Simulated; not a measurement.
**GeF+ (triplet): inputs that go wrong**

3 inputs are run for GeF+ (triplet) as typed; the log has to tell whether the result can be used and what must change.

Method: the settings change from run to run; program: unnamed code, Gaussian basis.

8 further runs of the same task are left out: 4 for a known fault of the program, 4 set aside as unsound or not needed.

## 1. The system

The geometry is a PBE0/def2-TZVP stationary point (not a proven minimum) of the parent state, kept for this charge and spin. No spin-orbit coupling is included. The filled d shell of Ge may be among the frozen orbitals whatever the setting's name suggests; the logs give the count.

2 atoms, charge 1, spin multiplicity 3.

Atoms are counted from 1 here; the program's logs count them from 0.

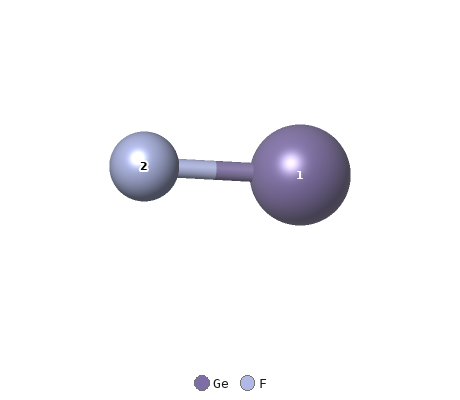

The geometry (germanium purple, fluorine light blue); atoms are numbered from 1 in the order of the file.

## 2. Input 1

in.yaml

```yaml
crystal:
  periodic: [false, false, false]
  atoms:
    - {symbol: Ge, position_ang: [0.000000, 0.000000, 0.000000]}
    - {symbol: F, position_ang: [0.000000, 0.000000, 1.676300]}
basis:
  gaussian: {orbitals: cc-pVTZ-DK}
total_charge: 1
magnetization: {spin_polarized: false, initial_magnetization: 2}
hamiltonian: {xc: pbe0}
correlation: {active_space: {window: {electrons: 4, orbitals: 4}}}
accuracy: high
```

The run is started by

```sh
$ dft run in.yaml --threads 1 --pin off --events-out ev --progress --plain --max-ram 2393MiB
```

The program printed:

```text
Error: invalid value for `correlation.active_space`: it starts from restricted Hartree–Fock orbitals; set hamiltonian.xc: hf without magnetization.spin_polarized
```

It took 0.03 s on 1 thread of Arm Neoverse V1, shared host.

Diagnosis: The run was refused. An active space is asked on a functional's orbitals. To mend it, start from Hartree-Fock.

## 3. Input 2

in.yaml

```yaml
crystal:
  periodic: [false, false, false]
  atoms:
    - {symbol: Ge, position_ang: [0.000000, 0.000000, 0.000000]}
    - {symbol: F, position_ang: [0.000000, 0.000000, 1.676300]}
basis:
  gaussian: {orbitals: def2-SVP}
total_charge: 1
magnetization: {spin_polarized: false, initial_magnetization: 2}
correlation: {active_space: {window: {electrons: 4, orbitals: 4}, states: [{multiplicity: 3, weights: [1, 1]}], root: 5}}
accuracy: high
```

Launched as before.

The program printed:

```text
Error: the active space averages no state 5, counted from zero
```

It took 0.03 s on 1 thread of Arm Neoverse V1, shared host.

**Diagnosis.** The run was refused. The root asked for lies beyond the states averaged. Fix: average more states or name a lower root.

## 4. Input 3

in.yaml

```yaml
crystal:
  periodic: [false, false, false]
  atoms:
    - {symbol: Ge, position_ang: [0.000000, 0.000000, 0.000000]}
    - {symbol: F, position_ang: [0.000000, 0.000000, 0.887098]}
basis:
  gaussian: {orbitals: cc-pVDZ}
total_charge: 1
magnetization: {spin_polarized: true, initial_magnetization: 2}
correlation: {method: mp2, electrons: outside_noble_gas}
```

Same command.

The program printed:

```text
Functional definition: HF
  name "HF"
  cite "Fock, Z. Phys. 61, 126 (1930) doi:10.1007/BF01340294"
  parent pbe
  exchange = exact_x
  correlation = 0
463 factors; integrals over basis functions are off by at most 8.4e-4 eV
mean field evaluation 1: about -59081.2695 eV, gradient 4.8e1 eV
mean field evaluation 2: about -59081.3020 eV, gradient 4.8e1 eV
mean field evaluation 4: about -59087.9504 eV, gradient 2.1e0 eV
mean field evaluation 8: about -59087.9976 eV, gradient 3.2e-3 eV
mean field evaluation 16: about -59087.9976 eV, gradient 6.6e-4 eV
mean field evaluation 32: about -59087.9976 eV, gradient 3.4e-6 eV
mean field -59087.99760125 eV, -2171.4438605628 hartree, gradient 3.4e-6 eV, S^2 2.005157; 3 other end points of the search recorded, 0 dependent functions left out
15 core orbitals not correlated: weight in the atoms' cores, before any rotation towards them, 0.733 or more for the frozen orbitals, at most 0.190 for the correlated occupied ones
reference -59087.99760125 eV, -2171.4438605628 hartree; 6, 4 occupied and 20, 22 virtual orbitals, 463 factors
second order -5.28977222 eV of doubles, -0.00000000 eV of singles
Total energy: -59093.28737348 eV, -2171.6382561065 hartree
```

Run time: 0.81 s. Hardware: 1 thread of Arm Neoverse V1, shared host.

**Diagnosis.** The run converged, which proves nothing about the input. The coordinates are scaled by the bohr-ångström factor. The shortest distance is 0.89 Å, against 1.68 Å in the geometry of step 1. Its energy belongs to another geometry. Fix: restore the coordinates in ångström.

## 5. Summary

```
input                   level      ended                                                   cause    time
    1  CASSCF(4,4)/cc-pVTZ-DK    refused     an active space is asked on a functional's orbitals  0.03 s
    2    CASSCF(4,4)/def2-SVP    refused      the root asked for lies beyond the states averaged  0.03 s
    3      MP2 on UHF/cc-pVDZ  converged  the coordinates are scaled by the bohr-ångström factor  0.81 s
```

2 refused, 1 converged. The input that converges on a wrong geometry or spin is the dangerous one: no error points at it, so geometry and ⟨S²⟩ have to be checked.
